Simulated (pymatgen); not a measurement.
# X-ray and neutron powder patterns of LiVPO₅

LiVPO₅ (space group Aem2, No. 39); a = 4.590 Å, b = 8.828 Å and c = 9.067 Å (computed by DFT). The two patterns below are simulations from the same structure, for Mo Kα radiation (0.7107 Å) and neutrons of 1.594 Å (without magnetic scattering). The axis d doesn’t depend on the wavelength, so lines of the same planes stand at the same place.

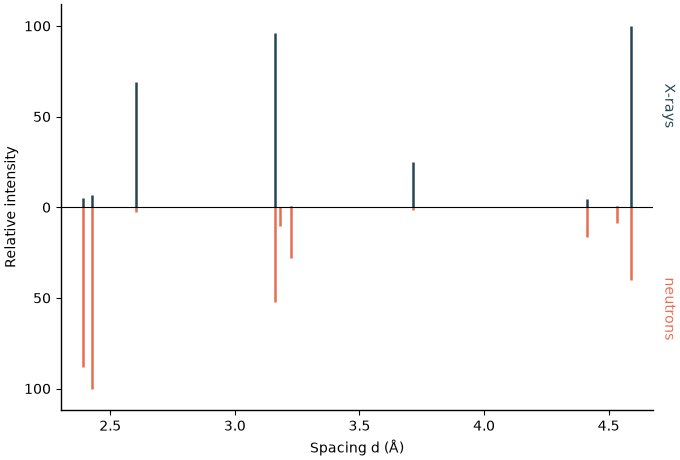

In the range that both cover, (100) (d = 4.590 Å) is the strongest line with X-rays and (113) (d = 2.427 Å) with neutrons. (113) goes from 7 % with X-rays to 100 % with neutrons. (122) goes from 69 % with X-rays to 3 % with neutrons. X-rays scatter from electrons, so V with 23 of them outweighs Li with 3, and the atoms' scattering falls off towards small d. Neutrons scatter from nuclei, without such a fall-off, and with scattering lengths that have nothing to do with the number of electrons: −0.4 fm for V, 5.1 fm for P, 5.8 fm for O and −1.9 fm for Li. The negative sign of V and Li means a phase opposite to that of the other nuclei. The X-ray pattern was computed with B factors of 1.0 to 1.5 Å², the neutron pattern with the atoms at rest. Both patterns are scaled to their strongest line in the range shown; lines under about 0.5 % are missing. Whether LiVPO₅ takes this structure at room conditions isn't tested here.

What the underlying runs cost (pymatgen, LiVPO5), all on 1 thread of Arm Neoverse V1, shared host:

| run | wall time |
| --- | --- |
| X-ray powder pattern | 1.5 s |
| neutron powder pattern | 1.5 s |
